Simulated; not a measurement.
## CdTe (F-43m): G0W0 on DFT+U starts

How do the start's gap and the G0W0 gap of CdTe (F-43m) follow the U on Cd d?

Method: G0W0 on a series of starts, plane waves, PAW.

**The experiments to reproduce.**

- Gap 1.32 ± 0.02 eV: direct optical gap from Tauc analysis, 2.5 h deposition; UV-vis diffuse reflectance; film (electrodeposited 2.5 h on FTO, nearly stoichiometric) (“Electrodeposition of CdTe Thin Films for Solar Energy Water Splitting”, 2020, pmc:7177234).

- Gap 1.592 eV: near-band-edge L1 bound-exciton energy extrapolated to 0 K (Varshni), slightly below the true gap; temperature-dependent photoluminescence; 0 K; bulk crystal (vertical Bridgman single crystal) (“Photoluminescence characteristics of Cd1-xMnxTe single crystals grown by the vertical Bridgman method”, 2012, pmc:3275455).

- Gap 1.48 ± 0.02 eV: direct optical gap from Tauc analysis, 1.5 h deposition; UV-vis diffuse reflectance; film (electrodeposited 1.5 h on FTO, Te-rich) (“Electrodeposition of CdTe Thin Films for Solar Energy Water Splitting”, 2020, pmc:7177234).

**1. The starting structure**

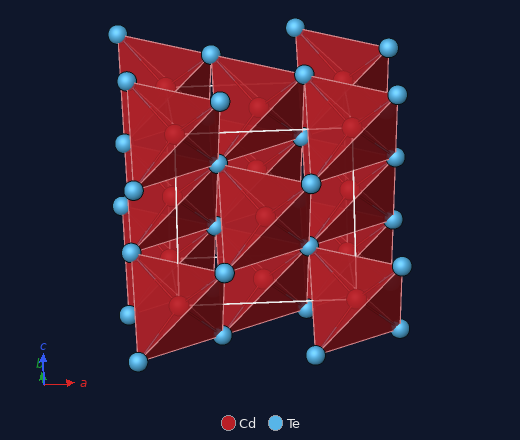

The cell as given, slightly off an axis (cadmium red, tellurium blue). This picture shows the conventional cell, with its axes. Some periodic images of atoms are drawn too.

The cell and positions come from the Crystallography Open Database and are kept as given unless a step says otherwise. Spin-orbit coupling is left out unless a step names it.

**2. Start PBE**

Now the one-shot GW correction: screening in the RPA, then the self-energy of the levels asked for. This step takes PAW set soft_1 files.

This step: G0W0 on PBE, plane waves, PAW; PAW set soft_1.

Input file input.yaml:

```yaml
crystal:
  lattice:
    - [0.0, 3.24, 3.24]
    - [3.24, 0.0, 3.24]
    - [3.24, 3.24, 0.0]
  atoms:
    - { symbol: Cd, position: [0.0, 0.0, 0.0] }
    - { symbol: Te, position: [0.25, 0.25, 0.25] }
kpoints:
  mp_grid: { grid: [6, 6, 6] }
hamiltonian:
  xc: pbe
  pseudopotentials: { kind: paw, paw: { folder: soft_1 } }
scf:
  occupations: { method: fixed }
gw:
  n_empty_bands: 283
  ecut_chi: 150.0
  qp_bands: [v2, c2]
  qp_kpoints: band_edges
  screening: { model: contour_deformation }
```

On the command line:

```console
$ dft run input.yaml --threads 3 --pin off --max-ram 92160MiB --backend cuda --events-out ev --progress --plain --runs-dir out --devices 1 --max-vram 13GiB
```

Numbers of over 12 decimals in the logs are rounded to 6 here.

Output:

```text
GPUs: using 1 of 1 available (devices: 1).
Engine: dft, x86_64-unknown-linux-gnu
Pseudopotentials: kind: paw
Pseudopotential: Cd, paw, valence charge 20, recommended cutoff 420 eV (normal), soft_1/Cd.paw
Pseudopotential: Te, paw, valence charge 16, recommended cutoff 420 eV (normal), soft_1/Te.paw
Functional definition: PBE
  parameter kappa = 0.804
  parameter beta = 0.066725
  exchange = pbe_x(kappa = kappa, mu = beta*pi^2/3)
  correlation = pbe_c(beta = beta)
device memory: the entry about to start is reckoned to put 0.7 GiB on a device that reports 19.8 GiB free (of which the cap on the GPU budget leaves the run 13.0 GiB)
GPU FFT provider: cuFFT
GPU libraries: cuBLAS 13.8.2, cuFFT 12.4.0, cuSOLVER 12.3.4
Crystal: 2 atoms, lattice volume = 68.024 Å³
Basis set: ecut = 420 eV, 1363 PW (Γ)
Bands: 22, of which v1, the nominal top of the filled ones, is band 18 counted from 1 (17 counted from 0)
Symmetry: 24 space group operations
Space group: F-43m (ITA 216), of the structure as read, at distance tolerance 4.1e-5 Å
k-points: 16 of 216 (time reversal used)
Non-local potential: Cd, projectors of the file, l = 0: 3, l = 1: 2, l = 2: 2, l = 3: 1
Non-local potential: Te, projectors of the file, l = 0: 2, l = 1: 2, l = 2: 2, l = 3: 1
PAW form: soft (Blöchl's): semilocal exchange-correlation on the pseudo side does not see the compensation charge
PAW one-centre angular grid: Cd, 590 points (default); XC on 64 Gauss nodes
PAW one-centre angular grid: Te, 590 points (default); XC on 64 Gauss nodes
Initial density: superposition of atomic densities (chi_scale 0.1, normalization cell, long waves kept (reshape's long-wave potential 0.00 eV rms))
Initial wavefunctions: pseudopotential atomic-orbital guess
GPU buffer pool allocated for 32768 grid points (all kernels)
GPU transforms: local potential and band sums: pruned to the plane-wave sphere, on 30×32×32
Functional: x = pbe(κ = 0.804, μ = 0.219515), c = pbe(β = 0.066725)
SCF iter   1: F=—  HF=-15235.489365 eV  |F-HF|=—  |Δ(HF+E_count)|=         —  Δρ=2.12e-2  dr2=2.10e-1  ethr=3.10e-3  ⟨swp⟩=4.8  Hψ=1387  notcnv=0  defer=30
preconditioner: auto → none  [insulator: Δε(μ)=0.675 eV  Ē_g=11.592 eV  n_scr=14 (ndim 8)  ℏωp=19.1 eV  f_vac=0.156  ε∞_Penn≈3.7]
SCF iter   2: F=—  HF=-15235.463999 eV  |F-HF|=—  |Δ(HF+E_count)|=   2.54e-2  Δρ=8.93e-3  dr2=4.54e-2  ethr=5.84e-4  ⟨swp⟩=4.0  Hψ=826  notcnv=0  defer=29
SCF iter   3: F=—  HF=-15235.466001 eV  |F-HF|=—  |Δ(HF+E_count)|=   2.00e-3  Δρ=4.38e-3  dr2=8.08e-3  ethr=1.26e-4  ⟨swp⟩=2.6  Hψ=526  notcnv=0  defer=30
SCF iter   4: F=—  HF=-15235.467077 eV  |F-HF|=—  |Δ(HF+E_count)|=   1.08e-3  Δρ=5.57e-4  dr2=7.91e-5  ethr=2.24e-5  ⟨swp⟩=2.2  Hψ=648  notcnv=0  defer=28
SCF iter   5: F=—  HF=-15235.467134 eV  |F-HF|=—  |Δ(HF+E_count)|=   5.72e-5  Δρ=1.12e-4  dr2=5.64e-6  ethr=2.20e-7  ⟨swp⟩=3.0  Hψ=683  notcnv=0  defer=28
SCF iter   6: F=—  HF=-15235.467136 eV  |F-HF|=—  |Δ(HF+E_count)|=   1.26e-6  Δρ=3.00e-5  dr2=4.96e-7  ethr=1.57e-8  ⟨swp⟩=2.0  Hψ=576  notcnv=0  defer=28
SCF iter   7: F=-15235.467136 eV  HF=-15235.467136 eV  |F-HF|=1.54e-8  |Δ(HF+E_count)|=   2.80e-8  Δρ=3.57e-6  dr2=8.22e-9  ethr=2.78e-10  ⟨swp⟩=7.9  Hψ=1518  notcnv=0
SCF 1 converged in 7 iterations: F = -15235.467136 eV  dr2 = 8.22e-9
[...]
device memory: the entry about to start is reckoned to put 0.7 GiB on a device that reports 19.8 GiB free (of which the cap on the GPU budget leaves the run 13.0 GiB)
NSCF: frozen V_eff on 16 k-points, pencils in batches of 32, up to order 88
[...]
device memory: the entry about to start is reckoned to put 4.9 GiB on a device that reports 19.8 GiB free (of which the cap on the GPU budget leaves the run 13.0 GiB)
NSCF: frozen V_eff on 16 k-points
G₀W₀ screening: q 1/16
[... further progress lines ...]
[...]
eigenvalues of the whole cell's RPA ε∞ on this k-mesh (on a slab, of 1 + 4πα/V) = 12.9140, 12.9140, 12.9140; static W/v taken at q = 0 is 0.077435
  bands read: the sum over 301 bands ends inside a degenerate multiplet in 4 slots, whose members it reads at an even weight; the widest, k=1: bands 301 to 302 (counted from 1) at 1/2 each
  gw.qp_kpoints: band_edges: 9 of 16 stored k-points solved, in 1 pass; an edge of the gap read off the rows below is read off those points alone
    valence top: of the k-points left out ik 7 came nearest to being solved in a further pass, in band 18 (counted from 1, as in the quasiparticle table): it holds the edge there only if its correction is more favourable than any solved in that band by at least 0.798 eV; those differ by 0.087 eV
    conduction bottom: of the k-points left out ik 10 came nearest to being solved in a further pass, in band 19 (counted from 1, as in the quasiparticle table): it holds the edge there only if its correction is more favourable than any solved in that band by at least 1.893 eV; those differ by 0.247 eV
  `?` marks the rows in doubt; gw_qp.tsv's column doubts and the gw_qp event give each row's grounds
    ik  band        ε_KS         Σx   Σc(E_QP)       V_xc       Z   E_QP_lin       E_QP  E_QP is
     0    17      7.4608   -17.7587     1.2601   -15.9039  0.7470     6.8311     6.8660  root ?
     0    18      7.4608   -17.7587     1.2601   -15.9039  0.7470     6.8311     6.8660  root ?
     0    19      8.2315    -9.6425    -3.6207   -13.3116  0.7722     8.2800     8.2799  root
     0    20     12.0777    -6.6813    -4.1081   -10.8631  0.7511    12.1517    12.1515  root
     1    17      7.2331   -17.4268     1.3298   -15.4871  0.7451     6.5843     6.6233  root ?
     1    18      7.2331   -17.4268     1.3298   -15.4871  0.7451     6.5843     6.6233  root ?
     1    19      9.3199    -9.6752    -3.6264   -13.3505  0.7641     9.3688     9.3687  root
     1    20     12.1928    -7.0403    -4.1264   -11.1881  0.7490    12.2141    12.2141  root
     2    17      6.8520   -16.9857     1.4711   -14.8805  0.7413     6.1710     6.2179  root ?
     2    18      6.8520   -16.9857     1.4711   -14.8805  0.7413     6.1710     6.2179  root ?
     2    19      9.3927    -8.5725    -3.7678   -12.4083  0.7664     9.4609     9.4606  root
     2    20     12.7029    -6.6640    -4.2473   -10.9820  0.7432    12.7739    12.7736  root
     3    17      6.6864   -16.8118     1.5337   -14.6343  0.7394     5.9920     6.0425  root ?
     3    18      6.6864   -16.8118     1.5337   -14.6343  0.7394     5.9920     6.0425  root ?
     3    19      9.2833    -8.5206    -3.7334   -12.3165  0.7676     9.3460     9.3458  root
     3    20     12.6686    -6.5490    -4.1852   -10.7898  0.7450    12.7243    12.7241  root
     4    17      6.8567   -16.8967     1.4450   -14.8222  0.7415     6.1819     6.2273  root ?
     4    18      6.8567   -16.8967     1.4450   -14.8222  0.7415     6.1819     6.2273  root ?
     4    19      9.9561   -10.4437    -3.7316   -14.2565  0.7562    10.0376    10.0373  root
     4    20     11.1845    -6.1326    -3.8624    -9.9738  0.7633    11.1633    11.1633  root
     6    17      5.8142   -15.9686     1.7456   -13.5654  0.7281     5.0985     5.1567  root ?
     6    18      6.3662   -16.4287     1.6442   -14.1272  0.7354     5.6520     5.7088  root ?
     6    19     10.2437    -8.8110    -3.8838   -12.7819  0.7589    10.3310    10.3307  root
     6    20     12.1728    -6.4001    -4.1096   -10.5109  0.7480    12.1740    12.1740  root
     8    17      6.2120   -16.0827     1.6283   -13.8025  0.7339     5.5049     5.5601  root ?
     8    18      7.1123   -17.3131     1.3776   -15.3161  0.7439     6.4510     6.4928  root ?
     8    19     10.1314    -9.4779    -3.9668   -13.5684  0.7560    10.2558    10.2551  root
     8    20     12.1760    -7.0161    -4.0424   -11.0505  0.7509    12.1679    12.1679  root
     9    17      5.9647   -15.9983     1.7973   -13.5304  0.7290     5.2298     5.2942  root ?
     9    18      5.9647   -15.9983     1.7973   -13.5304  0.7290     5.2298     5.2942  root ?
     9    19     10.1994    -7.3002    -3.6976   -11.0030  0.7659    10.2047    10.2046  root
     9    20     10.6269    -7.2410    -3.8394   -11.0647  0.7623    10.6112    10.6112  root
    12    17      5.5983   -15.6297     1.9391   -13.0083  0.7230     4.8438     4.9160  root ?
    12    18      5.5983   -15.6297     1.9391   -13.0083  0.7230     4.8438     4.9160  root ?
    12    19     10.0750    -5.9905    -3.5276    -9.3952  0.7741     9.9527     9.9520  root
    12    20     10.1404    -8.1812    -3.7355   -11.9618  0.7625    10.1856    10.1855  root
[key lines of the parts left out:]
SCF converged after 7 iterations
Free energy (F): -15235.467136 eV
Fermi energy:    7.460779 eV
```

The job ended after 25 s (1 × NVIDIA H100 80GB HBM3 (shared by 6 runs) with 3 threads of AMD EPYC 7R13 (Zen 3), shared host; peak memory 1.5 GiB; 32 s of CPU time).

This step gave:

| Quantity | Value |
| --- | --- |
| bands summed | 301 |
| RPA ε∞ on this mesh (eigenvalues) | 12.91, 12.91, 12.91 |
| plane waves in the screening matrix | 283 |
| q-points in the mesh | 216 |
| G0W0 gap on the mesh | 1.414 eV |
| k of the valence top | 0, 0, 0 |
| k of the conduction bottom | 0, 0, 0 |
| starting gap on the mesh | 0.7707 eV |
| Z at the valence top | 0.7470 |
| Z at the conduction bottom | 0.7722 |
| least direct G0W0 gap on the computed points | 1.414 eV |

The gap on the mesh goes from 0.77 eV to 1.41 eV, a correction of +0.64 eV. The program marks an edge row as in doubt. Between the two edge states, bare exchange in place of the xc potential would open the gap by 5.52 eV, and correlation takes back 4.88 eV.

**3. Start PBE+U(Cd-d,2)**

A Hubbard term shifts the chosen shell in the start, and with it the screening and the orbitals.

This step: G0W0 on PBE+U, plane waves, PAW; PAW set soft_1.

input.yaml, as its differences from that of step 2:

```diff
@@ -12,2 +12,5 @@
   xc: pbe
+  hubbard:
+    projectors: ortho-atomic
+    sites: [{ species: Cd, l: d, u_eff: 2.0 }]
   pseudopotentials: { kind: paw, paw: { folder: soft_1 } }
```

Output:

```text
GPUs: using 1 of 1 available (devices: 1).
[...]
GPU FFT provider: cuFFT
GPU libraries: cuBLAS 13.8.2, cuFFT 12.4.0, cuSOLVER 12.3.4
Crystal: 2 atoms, lattice volume = 68.024 Å³
Basis set: ecut = 420 eV, 1363 PW (Γ)
Bands: 22, of which v1, the nominal top of the filled ones, is band 18 counted from 1 (17 counted from 0)
Symmetry: 24 space group operations
[...]
k-points: 16 of 216 (time reversal used)
[...]
GPU buffer pool allocated for 32768 grid points (all kernels)
[...]
iter 1 solved again at ethr=5.96e-4 eV; its pass at ethr=3.10e-3 eV (dr2=2.15e-1 eV) is discarded
[...]
SCF iter   7: F=-15235.451254 eV  HF=-15235.451254 eV  |F-HF|=1.41e-8  |Δ(HF+E_count)|=   1.46e-7  Δρ=4.85e-6  dr2=1.22e-8  ethr=2.78e-10  ⟨swp⟩=7.8  Hψ=1408  notcnv=0
SCF 1 converged in 7 iterations: F = -15235.451254 eV  dr2 = 1.22e-8
[...]
3    17      6.6594   -16.6167     1.4865   -14.4864  0.7420     5.9750     6.0155  root ?
     3    18      6.6594   -16.6167     1.4865   -14.4864  0.7420     5.9750     6.0155  root ?
[...]
4    17      6.8255   -16.6723     1.3957   -14.6503  0.7440     6.1632     6.1993  root ?
     4    18      6.8255   -16.6723     1.3957   -14.6503  0.7440     6.1632     6.1993  root ?
[...]
9    17      5.9456   -15.8508     1.7540   -13.4189  0.7316     5.2146     5.2676  root ?
     9    18      5.9456   -15.8508     1.7540   -13.4189  0.7316     5.2146     5.2676  root ?
     9    19     10.1995    -7.2612    -3.6985   -10.9750  0.7688    10.2148    10.2148  root
     9    20     10.6276    -7.2067    -3.8359   -11.0343  0.7652    10.6194    10.6194  root
    12    17      5.5864   -15.5359     1.9019   -12.9392  0.7258     4.8307     4.8916  root ?
    12    18      5.5864   -15.5359     1.9019   -12.9392  0.7258     4.8307     4.8916  root ?
    12    19     10.0755    -5.9543    -3.5259    -9.3625  0.7771     9.9584     9.9579  root
    12    20     10.1390    -8.1177    -3.7379   -11.9119  0.7655    10.1954    10.1952  root
[key lines of the parts left out:]
SCF converged after 7 iterations
Free energy (F): -15235.451254 eV
Fermi energy:    7.423301 eV
```

The job ended after 27 s (1 × NVIDIA H100 80GB HBM3 (shared by 6 runs) with 3 threads; peak memory 1.5 GiB; 35 s of CPU time).

Numbers from this step:

- bands summed: 301
- RPA ε∞ on this mesh (eigenvalues): 12.13, 12.13, 12.13
- plane waves in the screening matrix: 283
- q-points in the mesh: 216
- G0W0 gap on the mesh: 1.455 eV
- k of the valence top: 0, 0, 0
- k of the conduction bottom: 0, 0, 0
- starting gap on the mesh: 0.8131 eV
- Z at the valence top: 0.7495
- Z at the conduction bottom: 0.7753
- least direct G0W0 gap on the computed points: 1.455 eV

Against the run with 6×6×6 mesh, 283 empty bands, screening to 150 eV, PAW set soft_1 files on PBE, the gap moves by +0.04 eV, while the start moved by +0.04 eV.

**4. Start PBE+U(Cd-d,5)**

input.yaml, as its differences from that of step 3:

```diff
@@ -14,3 +14,3 @@
     projectors: ortho-atomic
-    sites: [{ species: Cd, l: d, u_eff: 2.0 }]
+    sites: [{ species: Cd, l: d, u_eff: 5.0 }]
   pseudopotentials: { kind: paw, paw: { folder: soft_1 } }
```

Output:

```text
GPUs: using 1 of 1 available (devices: 1).
[...]
GPU FFT provider: cuFFT
GPU libraries: cuBLAS 13.8.2, cuFFT 12.4.0, cuSOLVER 12.3.4
Crystal: 2 atoms, lattice volume = 68.024 Å³
Basis set: ecut = 420 eV, 1363 PW (Γ)
Bands: 22, of which v1, the nominal top of the filled ones, is band 18 counted from 1 (17 counted from 0)
Symmetry: 24 space group operations
[...]
k-points: 16 of 216 (time reversal used)
[...]
9    20     10.6286    -7.1649    -3.8310   -10.9966  0.7686    10.6293    10.6293  root
    12    17      5.5736   -15.4480     1.8674   -12.8707  0.7287     4.8123     4.8638  root ?
    12    18      5.5736   -15.4480     1.8674   -12.8707  0.7287     4.8123     4.8638  root ?
    12    19     10.0763    -5.9097    -3.5236    -9.3220  0.7805     9.9654     9.9650  root
    12    20     10.1375    -8.0418    -3.7395   -11.8507  0.7687    10.2072    10.2069  root
[key lines of the parts left out:]
SCF converged after 7 iterations
Free energy (F): -15235.430607 eV
Fermi energy:    7.379257 eV
```

The job ended after 48 s (1 × NVIDIA H100 80GB HBM3 (shared by 6 runs) with 3 threads; peak memory 1.5 GiB).

This step gave:

| Item | Value |
| --- | --- |
| bands summed | 301 |
| RPA ε∞ on this mesh (eigenvalues) | 11.35, 11.35, 11.35 |
| plane waves in the screening matrix | 283 |
| G0W0 gap on the mesh | 1.511 eV |
| k of the valence top | 0, 0, 0 |
| k of the conduction bottom | 0, 0, 0 |
| starting gap on the mesh | 0.8634 eV |
| least direct G0W0 gap on the computed points | 1.511 eV |

Against the run with 6×6×6 mesh, 283 empty bands, screening to 150 eV, PAW set soft_1 files on PBE+U(Cd-d,2), the gap moves by +0.06 eV, while the start moved by +0.05 eV.

**5. Start PBE+U(Cd-d,8)**

input.yaml, as its differences from that of step 4:

```diff
@@ -14,3 +14,3 @@
     projectors: ortho-atomic
-    sites: [{ species: Cd, l: d, u_eff: 5.0 }]
+    sites: [{ species: Cd, l: d, u_eff: 8.0 }]
   pseudopotentials: { kind: paw, paw: { folder: soft_1 } }
```

Output:

```text
GPUs: using 1 of 1 available (devices: 1).
[...]
GPU FFT provider: cuFFT
GPU libraries: cuBLAS 13.8.2, cuFFT 12.4.0, cuSOLVER 12.3.4
Crystal: 2 atoms, lattice volume = 68.024 Å³
Basis set: ecut = 420 eV, 1363 PW (Γ)
Bands: 22, of which v1, the nominal top of the filled ones, is band 18 counted from 1 (17 counted from 0)
Symmetry: 24 space group operations
[...]
k-points: 16 of 216 (time reversal used)
[...]
9    20     10.6295    -7.1318    -3.8265   -10.9663  0.7709    10.6374    10.6374  root
    12    17      5.5648   -15.3943     1.8462   -12.8261  0.7308     4.7964     4.8427  root ?
    12    18      5.5648   -15.3943     1.8462   -12.8261  0.7308     4.7964     4.8427  root ?
    12    19     10.0769    -5.8738    -3.5214    -9.2890  0.7828     9.9711     9.9707  root
    12    20     10.1364    -7.9824    -3.7394   -11.8018  0.7711    10.2166    10.2163  root
[key lines of the parts left out:]
SCF converged after 7 iterations
Free energy (F): -15235.412955 eV
Fermi energy:    7.345579 eV
```

The job ended after 37 s (1 × NVIDIA H100 80GB HBM3 (shared by 6 runs) with 3 threads; peak memory 1.5 GiB).

Numbers from this step:

```yaml
bands_summed: 301
rpa_eps_infinity_on_this_mesh_eigenvalues: 10.83, 10.83, 10.83
plane_waves_in_the_screening_matrix: 283
g0w0_gap_on_the_mesh: 1.560 eV
k_of_the_valence_top: 0, 0, 0
k_of_the_conduction_bottom: 0, 0, 0
starting_gap_on_the_mesh: 0.9024 eV
least_direct_g0w0_gap_on_the_computed_points: 1.560 eV
```

Against the run with 6×6×6 mesh, 283 empty bands, screening to 150 eV, PAW set soft_1 files on PBE+U(Cd-d,5), the gap moves by +0.05 eV, while the start moved by +0.04 eV.

**6. The series**

All with 6×6×6 mesh, 283 empty bands, screening to 150 eV, PAW set soft_1 files. Times are wall times on 1 × NVIDIA H100 80GB HBM3 (shared by 6 runs) with 3 threads of AMD EPYC 7R13 (Zen 3), shared host, good to a factor of about two.

```csv
U on Cd d (eV),starting gap (eV),G0W0 gap (eV),shift (eV),mean RPA ε∞,time
0,0.77,1.41,+0.64,12.91,25 s
2,0.81,1.46,+0.64,12.13,27 s
5,0.86,1.51,+0.65,11.35,48 s
8,0.90,1.56,+0.66,10.83,37 s
```

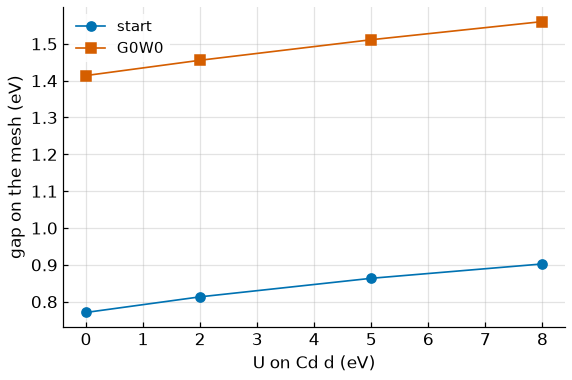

Starting and G0W0 gaps against the U on Cd d.

**7. What came out**

```json
{
 "PBE": "start 0.77 eV, G0W0 1.41 eV",
 "PBE+U(Cd-d,2)": "start 0.81 eV, G0W0 1.46 eV",
 "PBE+U(Cd-d,5)": "start 0.86 eV, G0W0 1.51 eV",
 "PBE+U(Cd-d,8)": "start 0.90 eV, G0W0 1.56 eV",
 "known limits": "not at the basis limit; no spin-orbit coupling"
}
```

**Reading.** From 0 to 8 eV the starting gap changes by +0.13 eV and the G0W0 gap by +0.15 eV, while the mean ε∞ goes from 12.91 to 10.83. The correction stays positive over the whole series, so no start here reproduces itself. Against experiment, by G0W0@PBE: the direct gap of 1.41 eV lies +0.09 eV from the measured 1.32 ± 0.02 eV (direct, 2020); the direct gap of 1.41 eV lies −0.18 eV from the measured 1.592 eV (exciton, 0 K, 2012); the direct gap of 1.41 eV lies −0.07 eV from the measured 1.48 ± 0.02 eV (direct, 2020). An exciton line or allowed optical edge lies below the quasiparticle gap by the binding energy; a forbidden edge can push the onset above it. The fundamental gap at the top of the series is 1.56 eV. These are gaps on a coarse mesh. The calculation has static nuclei and no excitons; a measured gap holds zero-point and thermal motion, which mostly lowers it. With atoms this heavy the missing spin-orbit coupling can matter too. Bands and cutoff are finite, so the gap is not at the basis limit. The miss can reach some tenths of an eV and take either sign; the mesh is an error of its own. The program marks a band-edge row as in doubt, so the gap is less sure than its digits.

[Paths, hosts, dates, memory and timing lines, banners, echoed tables and standing remarks are left out of the program output.]

[Logs are printed without paths, hosts, clocks, repeated set-up lines and the standing remarks that a program may print on its own settings, such as how far it seeks lower states.]

[Runs of the session that timed out or met a known fault of the program may be left out.]

[Cells called generated may have been cut or substituted from an entry of the Crystallography Open Database or the Materials Project.]

[Hosts, paths, dates, database ids (printed as entryN), source tags and the programs' standing remarks are cut or masked in the printed files.]
